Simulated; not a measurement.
# Single-point calculation of Li4Nb4O11 (charge +2)

Li4Nb4O11 (defect cell, 19 atoms in the cell, total charge +2), computed with DFT PBEsol, scalar-relativistic, plane waves, PAW, PAW set soft_1, no spin polarisation.

The structure derives from an entry of the Crystallography Open Database. Figures and captions count atoms from 1; the log counts them from 0 in places.

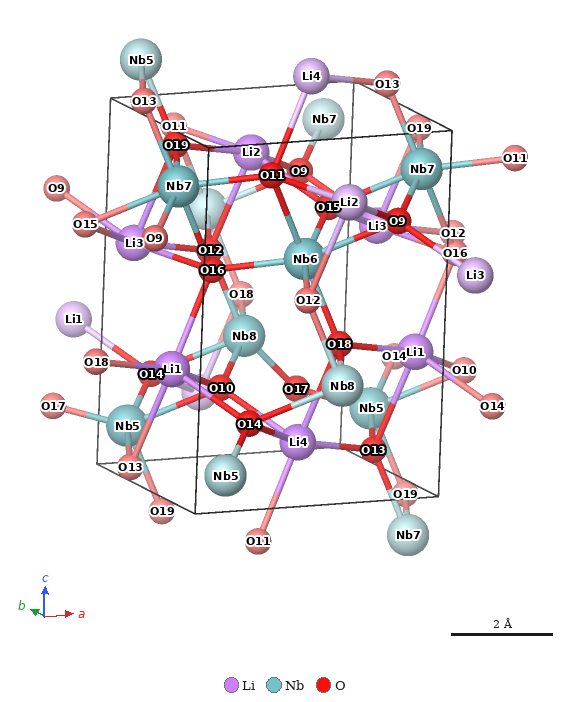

The structure (ball-and-stick view of the cell of the calculation, seen slightly off an axis; neighbours outside the cell are drawn fainter; atoms are numbered from 1 in the order of the input).

## The input
```yaml
crystal:
  lattice:
    - [5.1950821957, 0.0, 0.0]
    - [0.0, 2.9993821042, -4.7271664166]
    - [0.0, 5.9987642083, 4.7271664167]
  atoms:
    - { symbol: Li, position: [0.0, 0.2865432153, 0.3567283924] }
    - { symbol: Li, position: [0.5, 0.7865432153, 0.8567283924] }
    - { symbol: Li, position: [0.0, 0.7134567847, 0.6432716076] }
    - { symbol: Li, position: [0.5, 0.2134567847, 0.1432716076] }
    - { symbol: Nb, position: [0.0, 0.7111568631, 0.1444215685] }
    - { symbol: Nb, position: [0.5, 0.2111568631, 0.6444215685] }
    - { symbol: Nb, position: [0.0, 0.2888431369, 0.8555784315] }
    - { symbol: Nb, position: [0.5, 0.7888431369, 0.3555784315] }
    - { symbol: O, position: [0.8020967884, 0.0253128181, 0.7589912829] }
    - { symbol: O, position: [0.3020967884, 0.5253128181, 0.2589912829] }
    - { symbol: O, position: [0.3273039138, 0.1547135204, 0.8883919851] }
    - { symbol: O, position: [0.3705992977, 0.852616732, 0.5862951967] }
    - { symbol: O, position: [0.8705992977, 0.352616732, 0.0862951967] }
    - { symbol: O, position: [0.1979032116, 0.9746871819, 0.2410087171] }
    - { symbol: O, position: [0.6979032116, 0.4746871819, 0.7410087171] }
    - { symbol: O, position: [0.1726960862, 0.3452864796, 0.6116080149] }
    - { symbol: O, position: [0.7288235116, 0.8031065072, 0.1985872062] }
    - { symbol: O, position: [0.6294007023, 0.147383268, 0.4137048033] }
    - { symbol: O, position: [0.1294007023, 0.647383268, 0.9137048033] }
total_charge: 2
basis:
  ecutwfc: 420
kpoints:
  mp_grid: { grid: [4, 4, 4] }
hamiltonian:
  xc: pbesol
  pseudopotentials: { kind: paw, paw: { folder: soft_1 } }
scf:
  occupations: { method: gaussian, width: 0.05 }
output:
  forces: true
  stress: true
  eigenvalues: true
  write_density: true
  write_potential: true
  elf: true
  volumetric_format: npy
```

Machine: 4 threads of Arm Neoverse N1, 98 GiB of memory available, shared host.

Run as:
```bash
dft run input.yaml --threads 4 --pin off --max-ram 8192MiB --backend cpu --events-out ev --progress --plain --runs-dir out
```

## Output
```
Warning: [file] the record states the generating functional pbe (its physics header spells it `PBE`), which answers neither for hamiltonian.xc's functional nor for the pbesol family's — results may be inconsistent (PPs are generated against a specific XC)
Warning: [file] the record states the generating functional pbe (its physics header spells it `PBE`), which answers neither for hamiltonian.xc's functional nor for the pbesol family's — results may be inconsistent (PPs are generated against a specific XC)
Warning: [file] the record states the generating functional pbe (its physics header spells it `PBE`), which answers neither for hamiltonian.xc's functional nor for the pbesol family's — results may be inconsistent (PPs are generated against a specific XC)
Engine: dft, aarch64-unknown-linux-gnu
Pseudopotentials: kind: paw
Pseudopotential: Li, paw, valence charge 3, recommended cutoff 420 eV (normal), [file]
Pseudopotential: Nb, paw, valence charge 13, recommended cutoff 420 eV (normal), [file]
Pseudopotential: O, paw, valence charge 6, recommended cutoff 420 eV (normal), [file]
Functional definition: PBEsol
  exchange = pbesol_x
  correlation = pbesol_c
Crystal: 19 atoms, lattice volume = 220.977 Å³
Basis set: ecut = 420 eV, 4339 PW (Γ), exchange–correlation on 72×80×108 points (8 copies of the dense FFT grid, shifted against one another)
Bands: 83, of which v1, the nominal top of the filled ones, is band 64 counted from 1 (63 counted from 0)
Symmetry: 1 space group operations
Space group: P1 (ITA 1), of the structure as read, at distance tolerance 6.0e-5 Å
k-points: 36 of 64 (time reversal used)
Non-local potential: Li, projectors of the file, l = 0: 3, l = 1: 2, l = 2: 1
Non-local potential: Nb, projectors of the file, l = 0: 3, l = 1: 2, l = 2: 2, l = 3: 1
Non-local potential: O, projectors of the file, l = 0: 2, l = 1: 2, l = 2: 1
PAW form: soft (Blöchl's): semilocal exchange-correlation on the pseudo side does not see the compensation charge
PAW frozen core: Nb, regenerated for the run's functional, and the local potential with it (the file was generated under x = pbe(κ = 0.804, μ = 0.2195149727645171), c = pbe(β = 0.06672455060314922))
PAW frozen core: O, regenerated for the run's functional, and the local potential with it (the file was generated under x = pbe(κ = 0.804, μ = 0.2195149727645171), c = pbe(β = 0.06672455060314922))
PAW one-centre angular grid: Li, 110 points (default); XC on 64 Gauss nodes
PAW one-centre angular grid: Nb, 590 points (default); XC on 64 Gauss nodes
PAW one-centre angular grid: O, 110 points (default); XC on 64 Gauss nodes
Initial density: superposition of atomic densities (chi_scale 0.1, normalization cell, long waves kept (reshape's long-wave potential 0.12 eV rms))
Initial wavefunctions: pseudopotential atomic-orbital guess
Functional: x = pbesol(κ = 0.804, μ = 0.12345679012345678), c = pbesol(β = 0.046)
SCF iter   1: F=—  HF=-24999.479349 eV  |F-HF|=—  |Δ(HF+E_count)|=         —  Δρ=9.86e-2  dr2=1.99e1  ethr=3.10e-3  ⟨swp⟩=6.0  Hψ=10840  notcnv=0  defer=35
preconditioner: auto → Resta (q_TF=auto, 2.491 Å⁻¹)  ε∞=4.8  [insulator: Δε(μ)=3.645 eV  Ē_g=11.981 eV  σ=0.050 eV  W_gap=1.00  n_scr=54 (ndim 8)  ℏωp=23.4 eV  f_vac=0.000  D(μ)=0.00/eV (n_scr^D=0)  ε∞_Penn≈4.8]
SCF iter   2: F=—  HF=-24995.620184 eV  |F-HF|=—  |Δ(HF+E_count)|=    3.86e0  Δρ=4.33e-2  dr2=4.38e0  ethr=3.10e-3  ⟨swp⟩=2.0  Hψ=5639  notcnv=0  defer=506
SCF iter   3: F=—  HF=-24994.715662 eV  |F-HF|=—  |Δ(HF+E_count)|=   9.05e-1  Δρ=9.79e-3  dr2=3.05e-1  ethr=3.10e-3  ⟨swp⟩=2.2  Hψ=4252  notcnv=0  defer=506
SCF iter   4: F=—  HF=-24994.701845 eV  |F-HF|=—  |Δ(HF+E_count)|=   1.38e-2  Δρ=2.14e-3  dr2=1.71e-2  ethr=2.38e-4  ⟨swp⟩=3.5  Hψ=5649  notcnv=0  defer=524
SCF iter   5: F=—  HF=-24994.711373 eV  |F-HF|=—  |Δ(HF+E_count)|=   9.53e-3  Δρ=6.70e-4  dr2=1.39e-3  ethr=1.34e-5  ⟨swp⟩=2.0  Hψ=3757  notcnv=0  defer=524
SCF iter   6: F=—  HF=-24994.712567 eV  |F-HF|=—  |Δ(HF+E_count)|=   1.19e-3  Δρ=2.23e-4  dr2=1.24e-4  ethr=1.09e-6  ⟨swp⟩=2.0  Hψ=4053  notcnv=0  defer=524
SCF iter   7: F=—  HF=-24994.712653 eV  |F-HF|=—  |Δ(HF+E_count)|=   8.64e-5  Δρ=6.08e-5  dr2=1.21e-5  ethr=9.68e-8  ⟨swp⟩=2.0  Hψ=4048  notcnv=0  defer=524
SCF iter   8: F=—  HF=-24994.712735 eV  |F-HF|=—  |Δ(HF+E_count)|=   8.15e-5  Δρ=1.75e-5  dr2=9.89e-7  ethr=9.43e-9  ⟨swp⟩=2.0  Hψ=4701  notcnv=0  defer=524
SCF iter   9: F=—  HF=-24994.712735 eV  |F-HF|=—  |Δ(HF+E_count)|=   4.44e-7  Δρ=6.48e-6  dr2=1.01e-7  ethr=7.81e-11  ⟨swp⟩=16.4  Hψ=23283  notcnv=0
SCF iter  10: F=-24994.712735 eV  HF=-24994.712735 eV  |F-HF|=3.30e-9  |Δ(HF+E_count)|=   4.66e-8  Δρ=1.97e-6  dr2=9.93e-9  ethr=7.81e-11  ⟨swp⟩=8.0  Hψ=15696  notcnv=0
SCF 1 converged in 10 iterations: F = -24994.712735 eV  dr2 = 9.93e-9
  greatest PAW one-centre occupation: 1.000 electrons in one spin orbital (limit 2), on the Li atom at site 0 (counted from 0), in its partial waves of l = 0
```

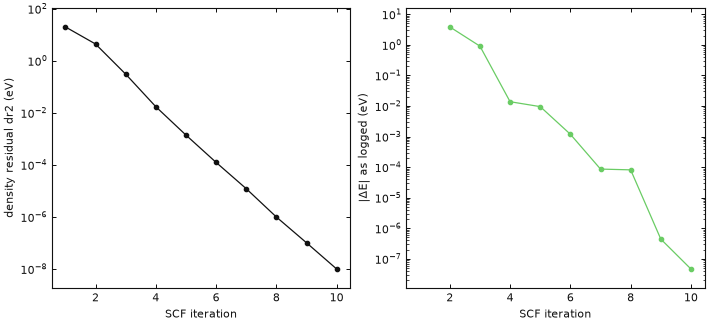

Convergence of the self-consistent field: density residual dr2 and size of the energy change against the SCF iteration. The residual falls at every step.

```
SCF converged after 10 iterations
Free energy (F): -24994.712735 eV
Harris-Foulkes:  -24994.712735 eV  (|F-HF|=3.30e-9)
Internal energy: -24994.712735 eV  (E = F + TS)
E sigma→0 (E₀):  -24994.712735 eV
Fermi energy:    7.521816 eV
--- Per-component energies (eV) ---
  E_band       = -1186.446406
  E_kinetic    = 3398.747282
  E_local      = -9550.627019  (includes V_loc(G=0)·N_el)
  E_nonlocal   = 865.429629
  E_hartree    = 3467.654534
  E_xc         = -1459.573386
  E_vxc        = -1827.804557  (∫ρ·V_xc dr)
  E_paw        = -13914.190808  (= ΣΔE_a)
  E_vpaw       = -1007.508487  (= ΣTr[D̂ρ^β])
  E_aug_tail   = 0.009705  (compensation charges beyond the density's cutoff)
  E_ewald      = -7803.305677
  E_core_change = 1.143005  (= ΣΔE_core)
  E_smearing   = -0.000000  (= −TS)
  E_closure    = 0.000000  (closes the sum)
  E_deformation_potential = 32.764451  (in the stress; not in F)
  Σ components = -24994.712735   (vs F -24994.712735, Δ=0.00e0)
--- Forces (eV/Å), atoms counted from 1 ---
  atom   1  Li     0.39141670    -0.33883761     0.70683306
  atom   2  Li    -0.33414193    -0.64629871    -0.39265718
  atom   3  Li     0.45109820     0.94064191     0.59230920
  atom   4  Li    -0.26343181     0.13258279    -0.51913453
  atom   5  Nb    21.31115028   -11.34248381     2.56939590
  atom   6  Nb    -0.41556881     1.42026278     0.34178384
  atom   7  Nb     0.48561695    -1.07223646    -0.23432683
  atom   8  Nb   -12.12476168     6.96570493     3.77203087
  atom   9  O     -0.09960363    -0.07363803     0.30809737
  atom  10  O     -0.33759717     0.76745894    -0.14968968
  atom  11  O      0.07591244     0.00344453     0.11266550
  atom  12  O      0.75865158    -0.66850152     0.14946276
  atom  13  O     -0.38557715     1.77209114     0.42315149
  atom  14  O      1.76174626     0.61445498     0.89342991
  atom  15  O      0.06790457    -0.10300346    -0.44835893
  atom  16  O     -0.18110257    -0.00521164    -0.19262092
  atom  17  O    -10.73557618     1.97379046    -7.23168668
  atom  18  O      0.30400983    -1.17340074    -0.17638120
  atom  19  O     -0.73012277     0.83320172    -0.52427351
  max |Σ_I F_I| component: 3.04e-5 eV/Å
--- Stress (GPa, compression-positive) ---
       31.053859     -12.669574      -2.645909
      -12.669577      13.949075       3.466196
       -2.645913       3.466194       7.537148
  P = ⅓ Tr σ = 17.5134 GPa (175.134 kbar)
--- Band table (eV; the first three rows and the last of 36) ---
  k-point 0: bands = ["-48.4018", "-47.9865", "-47.0911", "-47.0296", "-35.5885", "-35.5400", "-35.4874", "-35.3713", "-26.3993", "-25.1901", "-24.6134", "-24.5143", "-24.1127", "-23.9492", "-23.6709", "-23.4745", "-23.3559", "-23.2954", "-23.1683", "-23.1305", "-11.9040", "-10.2412", "-9.9715", "-9.7367", "-9.4497", "-9.3451", "-9.2561", "-8.9129", "-8.8019", "-8.6481", "-8.4319", "-0.5381", "-0.3307", "-0.0197", "2.1173", "2.4115", "2.5488", "2.8099", "2.8769", "3.1119", "3.1329", "3.3973", "3.5344", "3.5653", "3.7172", "3.9133", "4.1478", "4.2790", "4.4720", "4.5056", "4.7801", "4.8812", "5.1854", "5.2319", "5.2854", "5.4375", "5.6822", "5.7705", "5.9418", "6.0383", "6.1587", "6.1796", "6.2386", "6.6171", "8.4252", "9.3988", "9.8150", "10.2800", "10.6629", "11.2097", "11.3157", "11.5311", "11.6143", "11.6328", "11.7962", "11.9904", "12.3229", "13.2457", "13.3438", "13.8104", "14.5444", "14.9180", "15.1256"]
  k-point 1: bands = ["-48.4018", "-47.9865", "-47.0911", "-47.0297", "-35.5885", "-35.5400", "-35.4874", "-35.3713", "-26.3993", "-25.1901", "-24.6131", "-24.5146", "-24.1129", "-23.9488", "-23.6708", "-23.4735", "-23.3578", "-23.2953", "-23.1678", "-23.1306", "-11.8992", "-10.2207", "-9.9955", "-9.8088", "-9.3846", "-9.3627", "-9.2261", "-8.9040", "-8.8237", "-8.6375", "-8.4340", "-0.5362", "-0.3323", "-0.0206", "2.1343", "2.4064", "2.5297", "2.7298", "2.9516", "3.0800", "3.1678", "3.3862", "3.5013", "3.6146", "3.7942", "3.8884", "4.1096", "4.2181", "4.4067", "4.5472", "4.7864", "4.9305", "5.2146", "5.2710", "5.3354", "5.5016", "5.5734", "5.7343", "5.8823", "6.0124", "6.0905", "6.1898", "6.3414", "6.6084", "8.4949", "9.3782", "9.7995", "10.3055", "10.7123", "11.1856", "11.3168", "11.5539", "11.5967", "11.6391", "11.7991", "11.9949", "12.3210", "13.1240", "13.3439", "13.7889", "14.5321", "14.9615", "15.1047"]
  k-point 2: bands = ["-48.4018", "-47.9865", "-47.0911", "-47.0297", "-35.5885", "-35.5400", "-35.4874", "-35.3713", "-26.3993", "-25.1902", "-24.6129", "-24.5149", "-24.1131", "-23.9483", "-23.6707", "-23.4724", "-23.3596", "-23.2951", "-23.1673", "-23.1307", "-11.8943", "-10.1912", "-10.0364", "-9.8509", "-9.3916", "-9.3411", "-9.1798", "-8.8902", "-8.8552", "-8.6281", "-8.4357", "-0.5343", "-0.3340", "-0.0215", "2.1637", "2.3442", "2.5222", "2.8307", "2.9212", "2.9998", "3.1795", "3.3996", "3.4468", "3.7459", "3.8154", "3.8914", "4.0542", "4.1332", "4.4042", "4.5616", "4.7878", "4.9750", "5.1894", "5.3402", "5.3784", "5.5836", "5.5963", "5.6184", "5.8013", "5.9697", "6.0410", "6.2089", "6.4062", "6.5965", "8.5692", "9.3534", "9.7894", "10.3274", "10.7563", "11.2022", "11.2705", "11.5577", "11.5982", "11.6697", "11.7907", "12.0007", "12.3142", "13.0290", "13.3349", "13.7575", "14.5279", "14.9637", "15.1243"]
  k-point 35: bands = ["-48.3982", "-47.9904", "-47.0685", "-47.0524", "-35.5883", "-35.5399", "-35.4875", "-35.3714", "-26.3589", "-25.2347", "-24.6511", "-24.5061", "-24.0929", "-23.9470", "-23.6003", "-23.5823", "-23.2999", "-23.2406", "-23.2215", "-23.1486", "-11.8217", "-10.1107", "-10.0403", "-9.5083", "-9.4184", "-9.3728", "-9.3133", "-9.0676", "-8.9910", "-8.5521", "-8.4958", "-0.5327", "-0.3610", "-0.1056", "2.2457", "2.4567", "2.5985", "2.6113", "2.8352", "2.9983", "3.1254", "3.4294", "3.4908", "3.7420", "3.8072", "3.9985", "4.0827", "4.3096", "4.3465", "4.4642", "4.7927", "4.9293", "5.1130", "5.2942", "5.4357", "5.5216", "5.5480", "5.6115", "5.7256", "5.9986", "6.0581", "6.1545", "6.4044", "6.5030", "9.0037", "9.3260", "9.7731", "10.2562", "10.5122", "10.9050", "11.2144", "11.3936", "11.5975", "11.7376", "11.8262", "12.0167", "12.4009", "13.3438", "13.8422", "14.5515", "14.7190", "14.8347", "15.0710"]
```

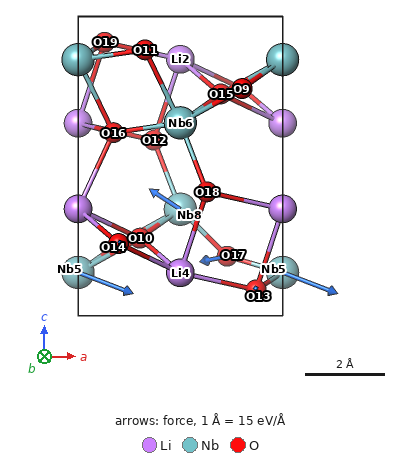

Forces on the atoms as blue arrows (ball-and-stick view of the cell of the calculation, along the b axis; atoms are numbered from 1 in the order of the input); the smallest are left out. The largest act on Nb5 (24.28 eV/Å); Nb8 (14.48 eV/Å); O17 (13.09 eV/Å). The geometry is not a stationary point of this energy.

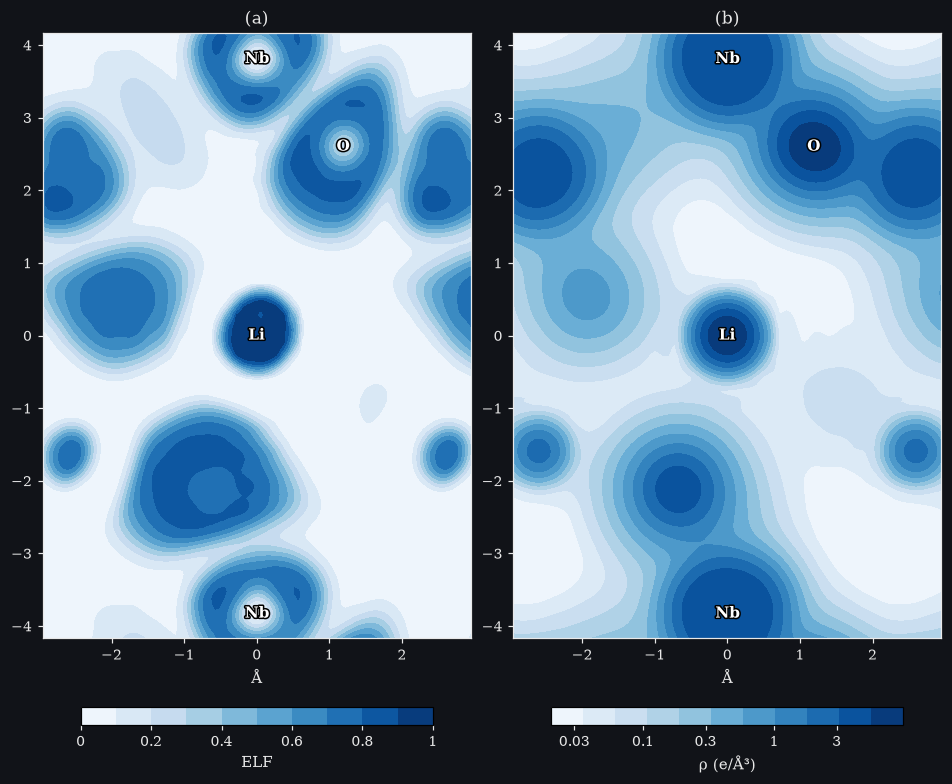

(a) ELF; (b) valence pseudo-density on the (010) plane of the calculation cell. Atoms in the plane: Li, Nb and O. Nb–O (1.70 Å): ρ is about 1.8 e/Å³ halfway; the ELF peaks at about 0.80 in the valence shell of O, 0.5 Å from its nucleus, and drops to about 0.30 between the two atoms. Away from the nuclei the density in this plane falls to 0.009 e/Å³ at its lowest. The strong features right at Li and Nb lie inside the PAW spheres (semicore, d or f shells) and say nothing about bonding. In a PAW calculation such maps are meaningful between the atoms, not at the nuclei.

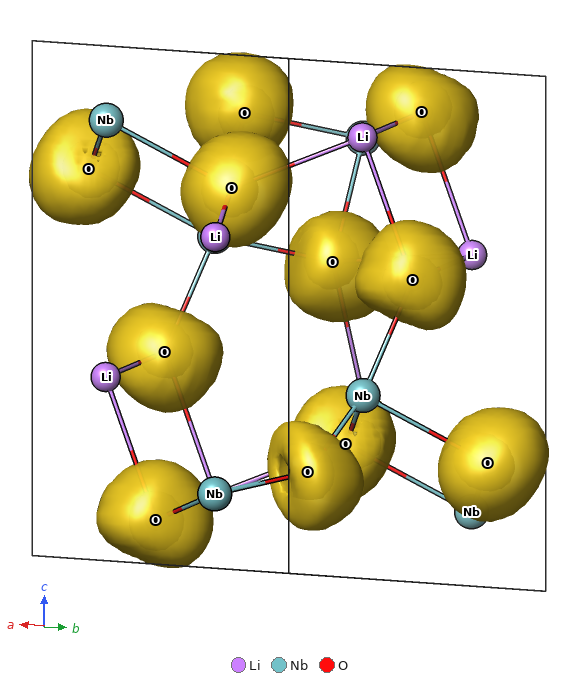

Isosurface of the electron localisation function at 0.75 (yellow), seen along [110]. Core shells and regions of very low density are left out. Sticks mark near contacts. The outline is the calculation cell. Along the contacts the grid gives the following. Nb–O (1.54 Å): the ELF is about 0.40 at the midpoint. Li–O (2.14 Å): the ELF is about 0.55 at the midpoint.

## Summary

```tsv
quantity	value
outcome	converged
electrons treated	128
free energy	−24994.7127 eV
Fermi energy	7.522 eV
gap on the k-point mesh	1.81 eV
pressure	17.51 GPa
largest force (length of the vector)	24.278 eV/Å
wall time	54 s (CPU time 3.4 min)
peak memory	0.92 GiB
```

## Notes

The program warns: the PAW datasets were made with another functional.
